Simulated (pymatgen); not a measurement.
# X-ray and neutron powder patterns of Eu₂SeO₂

Eu₂SeO₂ in the tetragonal space group I4/mmm; a = 3.949 Å and c = 12.648 Å (computed by DFT). The two patterns below are simulations from the same structure, for X-rays of 0.5 Å and neutrons of 1.909 Å (without magnetic scattering). The axis d doesn’t depend on the wavelength, so lines of the same planes stand at the same place.

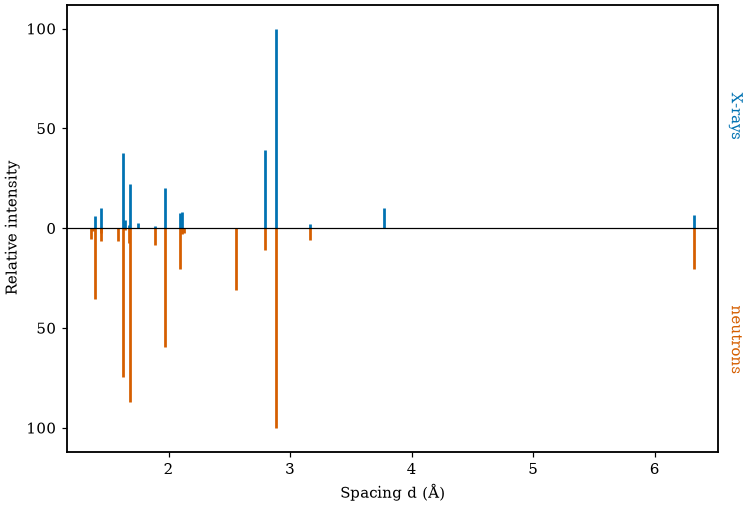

(103), at d = 2.882 Å, is the strongest line with both in the range shown. (116) goes from 22 % with X-rays to 87 % with neutrons. (110) goes from 39 % with X-rays to 11 % with neutrons. X-rays scatter from electrons, so Eu with 63 of them outweighs O with 8, and the atoms' scattering falls off towards small d. Neutrons scatter from nuclei, without such a fall-off, and with scattering lengths that have nothing to do with the number of electrons: 7.2 fm for Eu, 8.0 fm for Se and 5.8 fm for O. The X-ray pattern was computed with B factors of 1.0 to 2.1 Å², the neutron pattern with the atoms at rest. Both patterns are scaled to their strongest line in the range shown; lines under about 0.5 % are missing. The run says nothing on whether this crystal structure is the stable one.

Run times and hardware (pymatgen, Eu2SeO2), all on 1 thread of Arm Neoverse V2, shared host:

| run | wall time |
| --- | --- |
| X-ray powder pattern | 1.2 s |
| neutron powder pattern | 1.2 s |
